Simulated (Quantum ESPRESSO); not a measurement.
# Zone-centre vibrations of ZnSe

Stilleite (ZnSe), cubic, space group F4̄3m (No. 216), a = 5.653 Å. Zone-centre modes computed with PBE+D3(BJ) in Quantum ESPRESSO (a plane-wave cutoff of 612 eV and 8 × 8 × 8 k-points), at the computed lattice constants. Each line is drawn with a width of 8 cm⁻¹, chosen for the plot; the lines are those of transverse modes, and the longitudinal ones of polar modes lie higher.

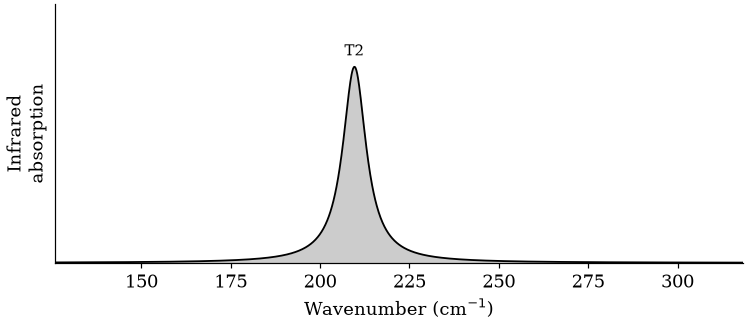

With two atoms in the primitive cell there are 3 optical modes. The two transverse ones lie at 209.6 cm⁻¹; the longitudinal one is lifted by its electric field.

Wall times in the study that this comes from, which may hold more runs than are used here (PBE+D3(BJ), ZnSe, 2 atoms, k-mesh 8×8×8, cutoff 45 Ry), on shared hosts:

| program | run | hardware | wall time |
| --- | --- | --- | --- |
| Quantum ESPRESSO's pw.x | SCF | 4 MPI ranks of Arm Neoverse V1 | 7.7 s |
| Quantum ESPRESSO's ph.x | phonons by linear response | 4 MPI ranks of Arm Neoverse V1 | 3.4 min |
| Quantum ESPRESSO's dynmat.x | zone-centre modes, IR and Raman | 1 thread of Arm Neoverse V1 | 0.46 s |

Each time is that of one step. Some steps read the files of earlier runs, which need not all be listed here.

[This study's Quantum ESPRESSO runs used version 7.5.]
